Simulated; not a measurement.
# CH₃Cl (triplet): correlated methods under varied settings at distance Cl1–H2 along a hydrogen transfer = 1.404 Å

Aim: run CH₃Cl (triplet) at one geometry under a spread of methods, basis sets, frozen cores, active spaces and options, and see what each costs and gives.

The runs use an electronic-structure code, Gaussian basis; the settings change from run to run.

### Step 1. The geometry

The geometry derives from fragments relaxed apart (PBE0/def2-TZVP) and kept rigid, so it is no stationary point. A hydrogen atom is moved between rigid fragments.

5 atoms, charge 0, spin multiplicity 3.

Atoms are counted from 1 here; the program's logs count them from 0.

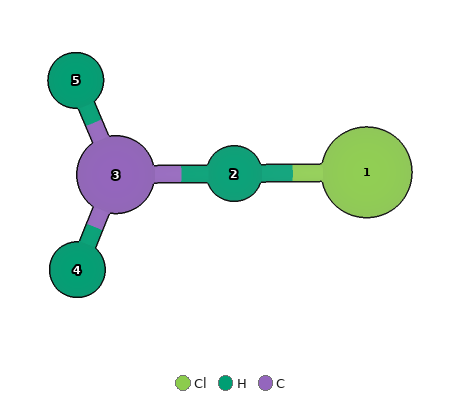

The structure; chlorine green, hydrogen teal, carbon purple; atoms are numbered from 1 in the order of the file.

As a file:

```xyz
5
CH3Cl
Cl   -0.78359    0.00000    0.00000
H     0.62041    0.00000    0.00000
C     1.87641    0.00000    0.00000
H     2.29088    0.00000    0.99616
H     2.29088    0.00000   -0.99616
```

### Step 2. CCSD(T) on ROHF/STO-3G

in.yaml

```yaml
crystal:
  periodic: [false, false, false]
  atoms:
    - {symbol: Cl, position_ang: [-0.783587, 0.000000, 0.000000]}
    - {symbol: H, position_ang: [0.620413, 0.000000, 0.000000]}
    - {symbol: C, position_ang: [1.876413, 0.000000, 0.000000]}
    - {symbol: H, position_ang: [2.290881, 0.000000, 0.996161]}
    - {symbol: H, position_ang: [2.290881, 0.000000, -0.996161]}
basis:
  gaussian: {orbitals: STO-3G}
magnetization: {spin_polarized: false, initial_magnetization: 2}
correlation: {method: ccsd_t, electrons: outside_noble_gas}
scf: {lower_state_search: off}
```

Command:

```console
$ dft run in.yaml --threads 1 --pin off --events-out ev --progress --plain --max-ram 2393MiB
```

Log:

```text
Functional definition: HF
  name "HF"
  cite "Fock, Z. Phys. 61, 126 (1930) doi:10.1007/BF01340294"
  parent pbe
  exchange = exact_x
  correlation = 0
these checks for a lower state are left out or cut short: stability, starts, cluster_reference, orbital_swaps, neighbouring_geometries, increment
198 factors; integrals over basis functions are off by at most 3.5e-5 eV
mean field evaluation 1: about -13429.2039 eV, gradient 1.1e1 eV
mean field evaluation 2: about -13429.2404 eV, gradient 1.1e1 eV
mean field evaluation 4: about -13430.3206 eV, gradient 8.4e-1 eV
mean field evaluation 8: about -13430.3288 eV, gradient 6.7e-4 eV
mean field -13430.32884302 eV, -493.5554815772 hartree, gradient 1.6e-6 eV, S^2 2.000000; 0 other end points of the search recorded, 0 dependent functions left out
6 core orbitals not correlated: weight in the atoms' cores, before any rotation towards them, 1.000 or more for the frozen orbitals, at most 0.000 for the correlated occupied ones
reference -13430.32884302 eV, -493.5554815772 hartree; 8, 6 occupied and 3, 5 virtual orbitals, 198 factors
second order -1.18954574 eV of doubles, -0.17849138 eV of singles
cycle   1  -1.76421758 eV  change   -3.9e-1 eV  update   5.1e-2
cycle   2  -1.98834970 eV  change   -2.2e-1 eV  update   2.2e-2
cycle   3  -1.99906253 eV  change   -1.1e-2 eV  update   5.3e-3
cycle   4  -2.00094869 eV  change   -1.9e-3 eV  update   1.8e-3
cycle   5  -2.00206103 eV  change   -1.1e-3 eV  update   6.3e-4
cycle   6  -2.00216126 eV  change   -1.0e-4 eV  update   1.5e-4
cycle   7  -2.00222621 eV  change   -6.5e-5 eV  update   3.7e-5
cycle   8  -2.00224062 eV  change   -1.4e-5 eV  update   1.0e-5
perturbative correction -0.00805153 eV, -0.0002958884 hartree
Total energy: -13432.33913517 eV, -493.6293584512 hartree
Checks for a lower state left out: stability, starts, cluster_reference, orbital_swaps, neighbouring_geometries, increment
```

It took 0.18 s on 1 thread of Arm Neoverse V2, shared host.

From the report: correlation -2.0103 eV; T1 0.021; largest double amplitude 0.08.

### Step 3. BCCD(T) on UHF/cc-pVDZ

in.yaml: that of step 2 with these lines changed.

```diff
@@ -9,5 +9,5 @@
 basis:
-  gaussian: {orbitals: STO-3G}
-magnetization: {spin_polarized: false, initial_magnetization: 2}
-correlation: {method: ccsd_t, electrons: outside_noble_gas}
-scf: {lower_state_search: off}
+  gaussian: {orbitals: cc-pVDZ}
+magnetization: {spin_polarized: true, initial_magnetization: 2}
+correlation: {method: bccd_t, electrons: valence, diis_vectors: 12}
+accuracy: high
```

The command is unchanged.

Log (excerpt; [...] marks lines left out):

```text
Functional definition: HF
  name "HF"
  cite "Fock, Z. Phys. 61, 126 (1930) doi:10.1007/BF01340294"
  parent pbe
[...]
1000 factors; integrals over basis functions are off by at most 3.8e-9 eV
[...]
mean field -13578.30755602 eV, -498.9935989762 hartree, gradient 3.8e-8 eV, S^2 2.040450; 2 other end points of the search recorded, 0 dependent functions left out
determinant -13578.30755602 eV, -498.9935989762 hartree, with singles and doubles -13586.21067257 eV, -499.2840331524 hartree
determinant -13575.67474369 eV, -498.8968449078 hartree, with singles and doubles -13583.63432374 eV, -499.1893540793 hartree
determinant -13575.67115843 eV, -498.8967131518 hartree, with singles and doubles -13583.63805215 eV, -499.1894910959 hartree
6 core orbitals not correlated: weight in the atoms' cores, before any rotation towards them, 1.000 or more for the frozen orbitals, at most 0.000 for the correlated occupied ones
reference -13578.30755602 eV, -498.9935989762 hartree; 8, 6 occupied and 33, 35 virtual orbitals, 1000 factors
second order -6.91643610 eV of doubles, -0.00000000 eV of singles
cycle   1  -7.89728550 eV  change    5.8e-3 eV  update   3.3e-3
[...]
cycle  18  -7.89739318 eV  change  -3.7e-10 eV  update   1.4e-9
perturbative correction -0.16340612 eV, -0.0060050641 hartree
Total energy: -13586.36835531 eV, -499.2898278866 hartree
```

Wall time 4.6 s (1 thread of Arm Neoverse V2, shared host).

From the report: ⟨S²⟩ of the determinant 2.040 (pure triplet: 2.00); correlation -8.0608 eV; largest double amplitude 0.04.

### Step 4. CCSDT(Q) on ROHF/6-31G

in.yaml: that of step 3 with these lines changed.

```diff
@@ -9,5 +9,5 @@
 basis:
-  gaussian: {orbitals: cc-pVDZ}
-magnetization: {spin_polarized: true, initial_magnetization: 2}
-correlation: {method: bccd_t, electrons: valence, diis_vectors: 12}
+  gaussian: {orbitals: 6-31G}
+magnetization: {spin_polarized: false, initial_magnetization: 2}
+correlation: {method: ccsdt_q, electrons: outside_noble_gas}
 accuracy: high
```

The command is unchanged.

Log (excerpt; [...] marks lines left out):

```text
Functional definition: HF
  name "HF"
  cite "Fock, Z. Phys. 61, 126 (1930) doi:10.1007/BF01340294"
  parent pbe
[...]
616 factors; integrals over basis functions are off by at most 4.8e-9 eV
[...]
mean field -13576.44335106 eV, -498.9250907075 hartree, gradient 1.5e-8 eV, S^2 2.000000; 6 other end points of the search recorded, 0 dependent functions left out
determinant -13576.44335106 eV, -498.9250907075 hartree, with singles and doubles -13580.41684422 eV, -499.0711138878 hartree
determinant -13574.08854201 eV, -498.8385530711 hartree, with singles and doubles -13577.69530890 eV, -498.9710993095 hartree
determinant -13574.08677137 eV, -498.8384880012 hartree, with singles and doubles -13577.69891834 eV, -498.9712319539 hartree
6 core orbitals not correlated: weight in the atoms' cores, before any rotation towards them, 1.000 or more for the frozen orbitals, at most 0.000 for the correlated occupied ones
reference -13576.44335106 eV, -498.9250907075 hartree; 8, 6 occupied and 14, 16 virtual orbitals, 616 factors
second order -3.14834427 eV of doubles, -0.17223136 eV of singles
cycle   1  -3.75518710 eV  change   -4.3e-1 eV  update   5.9e-2
[...]
cycle  24  -4.03974112 eV  change  -3.7e-10 eV  update  3.1e-10
perturbative correction -0.00310878 eV, -0.0001142457 hartree
Total energy: -13580.48620096 eV, -499.0736627012 hartree
```

Run time: 7.5 s. Hardware: 1 thread of Arm Neoverse V2, shared host; peak memory 0.28 GiB.

From the report: correlation -4.0428 eV; T1 0.020; largest double amplitude 0.06.

### Step 5. CCSDTQ on UHF/STO-3G

in.yaml: that of step 4 with these lines changed.

```diff
@@ -9,5 +9,4 @@
 basis:
-  gaussian: {orbitals: 6-31G}
-magnetization: {spin_polarized: false, initial_magnetization: 2}
-correlation: {method: ccsdt_q, electrons: outside_noble_gas}
-accuracy: high
+  gaussian: {orbitals: STO-3G}
+magnetization: {spin_polarized: true, initial_magnetization: 2}
+correlation: {method: ccsdtq, electrons: outside_noble_gas}
```

Launched as before.

Log (excerpt; [...] marks lines left out):

```text
Functional definition: HF
  name "HF"
  cite "Fock, Z. Phys. 61, 126 (1930) doi:10.1007/BF01340294"
  parent pbe
[...]
267 factors; integrals over basis functions are off by at most 4.3e-8 eV
[...]
mean field -13430.69794164 eV, -493.5690457013 hartree, gradient 9.0e-7 eV, S^2 2.040605; 2 other end points of the search recorded, 0 dependent functions left out
determinant -13430.69794164 eV, -493.5690457013 hartree, with singles and doubles -13432.33248182 eV, -493.6291139448 hartree
determinant -13427.79633292 eV, -493.4624135475 hartree, with singles and doubles -13429.47374247 eV, -493.5240572116 hartree
determinant -13427.78900744 eV, -493.4621443409 hartree, with singles and doubles -13429.46460660 eV, -493.5237214743 hartree
6 core orbitals not correlated: weight in the atoms' cores, before any rotation towards them, 1.000 or more for the frozen orbitals, at most 0.000 for the correlated occupied ones
reference -13430.69794164 eV, -493.5690457013 hartree; 8, 6 occupied and 3, 5 virtual orbitals, 267 factors
second order -1.07191408 eV of doubles, -0.00000000 eV of singles
cycle   1  -1.40054351 eV  change   -3.3e-1 eV  update   4.6e-2
[...]
cycle  15  -1.64570436 eV  change    2.9e-8 eV  update   5.6e-7
Total energy: -13432.34364600 eV, -493.6295242208 hartree
```

Run time: 33 s. Hardware: 1 thread of Arm Neoverse V2, shared host; peak memory 0.52 GiB.

From the report: ⟨S²⟩ of the determinant 2.041 (pure triplet: 2.00); correlation -1.6457 eV; T1 0.007; largest double amplitude 0.08.

### Step 6. All runs side by side

Where basis and cores are those of an earlier UCCSDT(Q)/cc-pVDZ run (-13586.4003 eV), and the state is the same kind, the miss against it is given.

| level | correlated | functions | energy (eV) | from UCCSDT(Q) (meV) | time |
| --- | --- | --- | --- | --- | --- |
| CCSD(T) on ROHF/STO-3G | outside noble gas | 17 | -13432.3391 |  | 0.18 s |
| BCCD(T) on UHF/cc-pVDZ | valence | 47 | -13586.3684 | 32.0 | 4.6 s |
| CCSDT(Q) on ROHF/6-31G | outside noble gas | 28 | -13580.4862 |  | 7.5 s |
| CCSDTQ on UHF/STO-3G | outside noble gas | 17 | -13432.3436 |  | 33 s |

### Step 7. Results

| quantity | value |
| --- | --- |
| runs | 4 |
| quickest | CCSD(T) on ROHF/STO-3G, 0.18 s |
| slowest | CCSDTQ on UHF/STO-3G, 33 s |
| nearest to UCCSDT(Q) | BCCD(T) on UHF/cc-pVDZ (+32.0 meV) |

**Reading.** Total energies in different bases or with other cores can't be set against each other. CCSDTQ on UHF/STO-3G took 181 times as long as CCSD(T) on ROHF/STO-3G.
